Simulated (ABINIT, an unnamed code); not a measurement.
**Converging GW for CrF6 (R-3) in ABINIT**

Wanted: a converged G0W0 gap of CrF6 (R-3), or an estimate of the limit.

Calculated with ABINIT 10.8.3; PBEsol and many-body steps on it, plane waves.

## (1) The starting structure

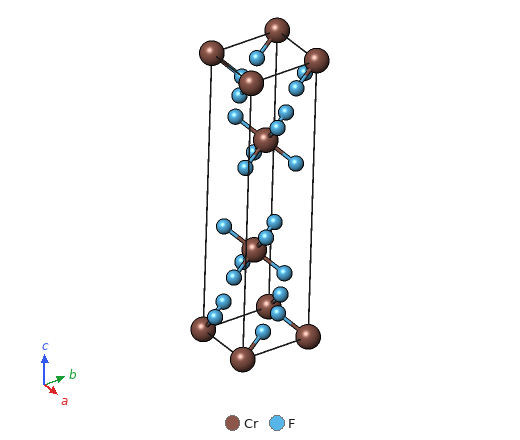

Start, viewed slightly off an axis; chromium brown, fluorine blue. This picture shows the conventional cell, with its axes. Some periodic images of atoms are drawn too.

As a file:

```cif
data_structure
_symmetry_space_group_name_H-M 'R-3:H'
_symmetry_Int_Tables_number 148
_cell_length_a 4.8048
_cell_length_b 4.8048
_cell_length_c 13.1076
_cell_angle_alpha 90.000
_cell_angle_beta 90.000
_cell_angle_gamma 120.000
_cell_volume 262.06
loop_
_atom_site_label
_atom_site_type_symbol
_atom_site_symmetry_multiplicity
_atom_site_Wyckoff_symbol
_atom_site_fract_x
_atom_site_fract_y
_atom_site_fract_z
_atom_site_occupancy
Cr1 Cr 3 a 0.00000 0.00000 0.00000 1
F1 F 18 f 0.96414 0.62545 0.25685 1
```

The cell and positions are those that the Materials Project relaxed with its own functionals (PBE, PBE+U or r2SCAN), kept fixed.

## (2) Empty states on the mesh, 2×2×2 mesh, 185 bands

This step: ABINIT 10.8.3; DFT, PBEsol, plane waves, norm-conserving pseudopotentials.

The sums over transitions need many empty states on a uniform mesh; this step solves for them.

Contents of run.abi:

```
acell 3*1.0 Angstrom
rprim 
  2.402403871812 1.387028522093 4.369215055800
  -2.402403871812 1.387028522093 4.369215055800
  0.000000000000 -2.774057044186 4.369215055800
ntypat 2
znucl 24 9
natom 7
typat 1 2 2 2 2 2 2
xred 
  0.000000000000 0.000000000000 0.000000000000
  0.368598720000 0.081843300000 0.779004130000
  0.081843300000 0.779004130000 0.368598720000
  0.220995870000 0.631401280000 0.918156700000
  0.918156700000 0.220995870000 0.631401280000
  0.631401280000 0.918156700000 0.220995870000
  0.779004130000 0.368598720000 0.081843300000
pp_dirpath "pseudos"
pseudos "Cr.upf, F.upf"
ecut 43
ngkpt 2 2 2
nshiftk 1
shiftk 0 0 0
kptopt 1
chksymbreak 0
iscf -2
irdden 1
istwfk *1
nband 185
nbdbuf 16
tolwfr 1e-09
nstep 60
prtvol 0
indata_prefix "in"
outdata_prefix "out"
tmpdata_prefix "tmp"
```

On the command line:

```bash
$ OMP_NUM_THREADS=1 mpirun -n 4 abinit run.abi > log
```

Numbers of over 12 decimals in the logs are rounded to 6 here.

What it wrote:

```text
.Version 10.8.3 of ABINIT. v10.8.2 released Aug 2026.

 Symmetries : space group R-3 (#148); Bravais hR (rhombohedral)
[... echo of the input left out ...]
== DATASET  1 ==================================================================
-   mpi_nproc: 4, omp_nthreads: 1 (-1 if OMP is not activated)

--- !DatasetInfo
iteration_state: {dtset: 1, }
dimensions: {natom: 7, nkpt: 4, mband: 185, nsppol: 1, nspinor: 1, nspden: 1, mpw: 7993, }
cutoff_energies: {ecut:  43.0, pawecutdg:  -1.0, }
[...]
2.78880    2.78880    2.78941    2.83866    2.88025    2.88025    2.88481    2.88481
   2.89262    2.95558    2.98329    2.98332    2.98911    3.02205    3.02506    3.03635
   3.06947
 prteigrs : prtvol=0 or 1, do not print more k-points.

== END DATASET(S) ==============================================================
================================================================================

 -outvars: echo values of variables after computation  --------
            nband         185
             nkpt           4
          spgroup         148
 [... the other variables as echoed above ...]

 Calculation completed.
```

The job ended after 99 s (4 MPI ranks of Arm Neoverse N1, shared host; peak memory 0.48 GiB; 6.6 min of CPU time).

This step gave:

| Item | Value |
| --- | --- |
| gap | 1.937 eV |
| k of the valence top | 0.5, 0.5, 0 |
| k of the conduction bottom | 0, 0, 0 |
| least direct gap | 1.992 eV |
| k points computed | 4 |
| lowest point of the top converged band, above the valence top | 78.0466 eV |

On this mesh the gap is 1.937 eV.

The density comes from a self-consistent run that is not shown.

## (3) Screening, 2×2×2 mesh, 45 bands, screening to 62.6 eV

The RPA dielectric matrix is built and inverted for each q.

This step: RPA screening on PBEsol, plane waves, norm-conserving pseudopotentials.

Changes to run.abi since step 2:

```diff
@@ -25,10 +25,11 @@
 chksymbreak 0
-iscf -2
-irdden 1
 istwfk *1
-nband 185
-nbdbuf 16
-tolwfr 1e-09
-nstep 60
-prtvol 0
+occopt 1
+irdwfk 1
+optdriver 3
+nband 45
+ecuteps 2.3
+inclvkb 2
+awtr 1
+symchi 1
 indata_prefix "in"
```

What it wrote:

```text
.Version 10.8.3 of ABINIT. v10.8.2 released Aug 2026.

 Symmetries : space group R-3 (#148); Bravais hR (rhombohedral)
[... echo of the input left out ...]
== DATASET  1 ==================================================================
-   mpi_nproc: 4, omp_nthreads: 1 (-1 if OMP is not activated)

--- !DatasetInfo
iteration_state: {dtset: 1, }
dimensions: {natom: 7, nkpt: 4, mband: 45, nsppol: 1, nspinor: 1, nspden: 1, mpw: 7993, }
cutoff_energies: {ecut:  43.0, pawecutdg:  -1.0, }
electrons: {nelect:   5.60000000E+01, charge:   0.00000000E+00, occopt:   1.00000000E+00, tsmear:   1.00000000E-02, }

 SCREENING: Calculation of the susceptibility and dielectric matrices

 Based on a program developped by R.W. Godby, V. Olevano, G. Onida, and L. Reining.
 Incorporated in ABINIT by V. Olevano, G.-M. Rignanese, and M. Torrent.
.Using double precision arithmetic ; gwpc =  8

[... cell and pseudopotentials left out ...]
--------------------------------------------------------------------------------

 ==== K-mesh for the wavefunctions ====
 Number of points in the irreducible wedge :     4
[... list of points left out ...]
 Together with  6 symmetry operations and time-reversal symmetry
 yields     8 points in the full Brillouin Zone.

 ==== Q-mesh for the screening function ====
 Number of points in the irreducible wedge :     4
[... list of points left out ...]
 Together with  6 symmetry operations and time-reversal symmetry
 yields     8 points in the full Brillouin Zone.

 setmesh: FFT mesh size selected  =    36x   36x   36
          total number of points  =        46656

 vcoul_init : cutoff-mode = AUXILIARY_FUNCTION
 q-points for optical limit:   1
     1)      0.000010    0.000020    0.000030

- screening: taking advantage of time-reversal symmetry
- Maximum band index for partially occupied states nbvw = 28
- Remaining bands to be divided among processors   nbcw = 17
- Number of bands treated by each node ~4

 Number of electrons calculated from density =   56.0000; Expected =   56.0000
 average of density, n =  0.094996
 r_s =    1.3596
 omega_plasma =   29.7309 [eV]

 calculating chi0 at frequencies [eV] :
  1    0.000000E+00    0.000000E+00
  2    0.000000E+00    2.973091E+01

--------------------------------------------------------------------------------
  q-point number  1        q = ( 0.000000, 0.000000, 0.000000) [r.l.u.]
--------------------------------------------------------------------------------
[... chi0 elements left out ...]
 For q-point:  0.000010 0.000020 0.000030
  dielectric constant =   3.1939
  dielectric constant without local fields =   6.0333

  Average fulfillment of the sum rule on Im[epsilon] for q-point    1 :     13.52  [%]
[... wings left out ...]
  q-point number  2        q = ( 0.500000, 0.000000, 0.000000) [r.l.u.]
--------------------------------------------------------------------------------
[... chi0 elements left out ...]
  Average fulfillment of the sum rule on Im[epsilon] for q-point    2 :     17.62  [%]

 [... 2 further q-points ...]
```

Elapsed: 14 s, on 4 MPI ranks; peak memory 0.81 GiB.

This step gave:

```yaml
eps_infinity_with_local_fields_on_this_mesh_along_the_program_s_q_direction: 3.194
the_same_without_local_fields: 6.033
plasma_frequency: 29.73 eV
plane_waves_in_the_screening_matrix: 101
```

Local fields lower ε∞ by 47 %. On a Γ-centred mesh this coarse the value itself is usually too large, while a short band sum pulls it down.

## (4) 45 bands, 62.6 eV

The self-energy is evaluated for the states that the input lists, and the levels follow from it, in one-shot runs by the linearised quasiparticle equation.

This step: G0W0 on PBEsol, plane waves, norm-conserving pseudopotentials.

Changes to run.abi since step 3:

```diff
@@ -28,8 +28,17 @@
 irdwfk 1
-optdriver 3
+optdriver 4
 nband 45
+gwcalctyp 0
+ecutsigx 43
+symsigma 1
+nkptgw 2
+kptgw 
+  0.5000000000 0.5000000000 0.0000000000
+  0.0000000000 0.0000000000 0.0000000000
+bdgw 
+  27 30
+  27 31
 ecuteps 2.3
-inclvkb 2
-awtr 1
-symchi 1
+irdscr 1
+ppmodel 1
 indata_prefix "in"
```

What it wrote:

```text
.Version 10.8.3 of ABINIT. v10.8.2 released Aug 2026.

 Symmetries : space group R-3 (#148); Bravais hR (rhombohedral)
[... echo of the input left out ...]
== DATASET  1 ==================================================================
-   mpi_nproc: 4, omp_nthreads: 1 (-1 if OMP is not activated)

--- !DatasetInfo
iteration_state: {dtset: 1, }
dimensions: {natom: 7, nkpt: 4, mband: 45, nsppol: 1, nspinor: 1, nspden: 1, mpw: 7993, }
cutoff_energies: {ecut:  43.0, pawecutdg:  -1.0, }
electrons: {nelect:   5.60000000E+01, charge:   0.00000000E+00, occopt:   1.00000000E+00, tsmear:   1.00000000E-02, }

 SIGMA: Calculation of the GW corrections

 Based on a program developped by R.W. Godby, V. Olevano, G. Onida, and L. Reining.
 Incorporated in ABINIT by V. Olevano, G.-M. Rignanese, and M. Torrent.
.Using double precision arithmetic ; gwpc =  8

[... cell and pseudopotentials left out ...]
--------------------------------------------------------------------------------

 ==== K-mesh for the wavefunctions ====
 Number of points in the irreducible wedge :     4
[... list of points left out ...]
 Together with  6 symmetry operations and time-reversal symmetry
 yields     8 points in the full Brillouin Zone.

 ==== Q-mesh for screening function ====
 Number of points in the irreducible wedge :     4
[... list of points left out ...]
 Together with  6 symmetry operations and time-reversal symmetry
 yields     8 points in the full Brillouin Zone.

 vcoul_init : cutoff-mode = AUXILIARY_FUNCTION
 q-points for optical limit:   1
     1)      0.000010    0.000020    0.000030
 setmesh: FFT mesh size selected  =    60x   60x   60
          total number of points  =       216000

 Number of electrons calculated from density =   56.0000; Expected =   56.0000
 average of density, n =  0.094996
 r_s =    1.3596
 omega_plasma =   29.7309 [eV]

 === KS Band Gaps ===
  >>>> For spin  1
   Minimum direct gap =   1.9917 [eV], located at k-point      :   0.5000  0.5000  0.0000
   Fundamental gap    =   1.9365 [eV], Top of valence bands at :   0.5000  0.5000  0.0000
                                       Bottom of conduction at :   0.0000  0.0000  0.0000
 SIGMA fundamental parameters:
 PLASMON POLE MODEL  1
 number of plane-waves for SigmaX                 7993
 number of plane-waves for SigmaC and W            101
 number of plane-waves for wavefunctions          7993
 number of bands                                    45
 number of independent spin polarizations            1
 number of spinorial components                      1
 number of k-points in IBZ                           4
 number of q-points in IBZ                           4
 number of symmetry operations                       6
 number of k-points in BZ                            8
 number of q-points in BZ                            8
 number of frequencies for dSigma/dE                 9
 frequency step for dSigma/dE [eV]                0.25
 number of omega for Sigma on real axis              0
 max omega for Sigma on real axis  [eV]           0.00
 zcut for avoiding poles [eV]                     0.10

 EPSILON^-1 parameters (SCR file):
 dimension of the eps^-1 matrix on file            101
 dimension of the eps^-1 matrix used               101
 number of plane-waves for wavefunctions          7993
 number of bands                                    45
 number of q-points in IBZ                           4
 number of frequencies                               2
 number of real frequencies                          1
 number of imag frequencies                          1

 matrix elements of self-energy operator (all in [eV])

 Perturbative Calculation

--- !SelfEnergy_ee
iteration_state: {dtset: 1, }
kpoint     : [   0.500,    0.500,    0.000, ]
spin       : 1
KS_gap     :    1.992
QP_gap     :    5.419
Delta_QP_KS:    3.427
data: !SigmaeeData |
     Band     E0 <VxcDFT>   SigX SigC(E0)      Z dSigC/dE  Sig(E)    E-E0       E
       27  -2.698 -22.915 -29.740   5.850   0.705  -0.419 -23.602  -0.687  -3.385
       28  -2.558 -23.160 -29.957   5.830   0.706  -0.416 -23.843  -0.683  -3.240
       29  -0.566 -24.886 -18.532  -2.568   0.725  -0.380 -22.142   2.744   2.178
       30  -0.380 -25.102 -19.085  -2.296   0.719  -0.392 -22.428   2.674   2.294

--- !SelfEnergy_ee
iteration_state: {dtset: 1, }
kpoint     : [   0.000,    0.000,    0.000, ]
spin       : 1
KS_gap     :    2.132
QP_gap     :    5.577
Delta_QP_KS:    3.445
data: !SigmaeeData |
     Band     E0 <VxcDFT>   SigX SigC(E0)      Z dSigC/dE  Sig(E)    E-E0       E
       27  -2.754 -22.932 -29.684   5.804   0.705  -0.418 -23.600  -0.669  -3.422
       28  -2.754 -22.932 -29.684   5.804   0.705  -0.418 -23.600  -0.669  -3.422
       29  -0.621 -24.868 -18.449  -2.595   0.726  -0.377 -22.091   2.777   2.155
       30  -0.418 -25.180 -19.048  -2.382   0.719  -0.391 -22.485   2.695   2.277
       31  -0.418 -25.180 -19.048  -2.382   0.719  -0.391 -22.485   2.695   2.277

== END DATASET(S) ==============================================================
================================================================================

 -outvars: echo values of variables after computation  --------
           etotal      0.0000000000E+00
            nband          45
             nkpt           4
          spgroup         148
 [... the other variables as echoed above ...]

 Calculation completed.
```

Wall time 7.1 s (4 MPI ranks); peak memory 0.75 GiB.

This step gave:

| Quantity | Value |
| --- | --- |
| G0W0 gap on the points computed | 5.395 eV |
| starting gap on the mesh | 1.937 eV |
| k of the valence top | 0.5, 0.5, 0 |
| k of the conduction bottom | 0, 0, 0 |
| Z at the valence top | 0.706 |
| Z at the conduction bottom | 0.726 |
| least direct G0W0 gap on the computed points | 5.418 eV |

The gap on the mesh goes from 1.94 eV to 5.39 eV, a correction of +3.46 eV.

## (5) Screening, 2×2×2 mesh, 85 bands, screening to 114.3 eV

This step: RPA screening on PBEsol, plane waves, norm-conserving pseudopotentials.

Changes to run.abi since step 4:

```diff
@@ -28,17 +28,8 @@
 irdwfk 1
-optdriver 4
-nband 45
-gwcalctyp 0
-ecutsigx 43
-symsigma 1
-nkptgw 2
-kptgw 
-  0.5000000000 0.5000000000 0.0000000000
-  0.0000000000 0.0000000000 0.0000000000
-bdgw 
-  27 30
-  27 31
-ecuteps 2.3
-irdscr 1
-ppmodel 1
+optdriver 3
+nband 85
+ecuteps 4.2
+inclvkb 2
+awtr 1
+symchi 1
 indata_prefix "in"
```

What it wrote:

```text
.Version 10.8.3 of ABINIT. v10.8.2 released Aug 2026.

 Symmetries : space group R-3 (#148); Bravais hR (rhombohedral)
[... echo of the input left out ...]
== DATASET  1 ==================================================================
-   mpi_nproc: 4, omp_nthreads: 1 (-1 if OMP is not activated)

--- !DatasetInfo
iteration_state: {dtset: 1, }
dimensions: {natom: 7, nkpt: 4, mband: 85, nsppol: 1, nspinor: 1, nspden: 1, mpw: 7993, }
cutoff_energies: {ecut:  43.0, pawecutdg:  -1.0, }
electrons: {nelect:   5.60000000E+01, charge:   0.00000000E+00, occopt:   1.00000000E+00, tsmear:   1.00000000E-02, }

 SCREENING: Calculation of the susceptibility and dielectric matrices

 Based on a program developped by R.W. Godby, V. Olevano, G. Onida, and L. Reining.
 Incorporated in ABINIT by V. Olevano, G.-M. Rignanese, and M. Torrent.
.Using double precision arithmetic ; gwpc =  8

[... cell and pseudopotentials left out ...]
--------------------------------------------------------------------------------

 ==== K-mesh for the wavefunctions ====
 Number of points in the irreducible wedge :     4
[... list of points left out ...]
 Together with  6 symmetry operations and time-reversal symmetry
 yields     8 points in the full Brillouin Zone.

 ==== Q-mesh for the screening function ====
 Number of points in the irreducible wedge :     4
[... list of points left out ...]
 Together with  6 symmetry operations and time-reversal symmetry
 yields     8 points in the full Brillouin Zone.

 setmesh: FFT mesh size selected  =    40x   40x   40
          total number of points  =        64000

 vcoul_init : cutoff-mode = AUXILIARY_FUNCTION
 q-points for optical limit:   1
     1)      0.000010    0.000020    0.000030

- screening: taking advantage of time-reversal symmetry
- Maximum band index for partially occupied states nbvw = 28
- Remaining bands to be divided among processors   nbcw = 57
- Number of bands treated by each node ~14

 Number of electrons calculated from density =   56.0000; Expected =   56.0000
 average of density, n =  0.094996
 r_s =    1.3596
 omega_plasma =   29.7309 [eV]

 calculating chi0 at frequencies [eV] :
  1    0.000000E+00    0.000000E+00
  2    0.000000E+00    2.973091E+01

--------------------------------------------------------------------------------
  q-point number  1        q = ( 0.000000, 0.000000, 0.000000) [r.l.u.]
--------------------------------------------------------------------------------
[... chi0 elements left out ...]
 For q-point:  0.000010 0.000020 0.000030
  dielectric constant =   3.4100
  dielectric constant without local fields =   6.2624

  Average fulfillment of the sum rule on Im[epsilon] for q-point    1 :     32.12  [%]
[... wings left out ...]
  q-point number  2        q = ( 0.500000, 0.000000, 0.000000) [r.l.u.]
--------------------------------------------------------------------------------
[... chi0 elements left out ...]
  Average fulfillment of the sum rule on Im[epsilon] for q-point    2 :     38.69  [%]

 [... 2 further q-points ...]
```

The job ended after 40 s (4 MPI ranks; peak memory 1.3 GiB).

This step gave:

```
ε∞ with local fields, on this mesh, along the program's q direction : 3.41
the same without local fields                                       : 6.262
plasma frequency                                                    : 29.73 eV
plane waves in the screening matrix                                 : 247
```

[end of part 1 of 2]

[Paths, hosts, dates, memory and timing lines, banners, echoed tables and standing remarks are left out of the program output.]

[Logs are printed without paths, hosts, clocks, repeated set-up lines and the standing remarks that a program may print on its own settings, such as how far it seeks lower states.]

[Runs of the session that timed out or met a known fault of the program may be left out.]

[Hosts, paths, dates, database ids (printed as entryN), source tags and the programs' standing remarks are cut or masked in the printed files.]

[G0W0 gaps are taken among the corrected bands and points alone; a level outside them can change the order at an edge.]

[Where the unnamed code stands beside ABINIT at settings called matched, ABINIT's density can come from a denser mesh and the files from another edition; pairs whose starting gaps differed by over 0.03 eV were left out, so agreement reads better than it is.]
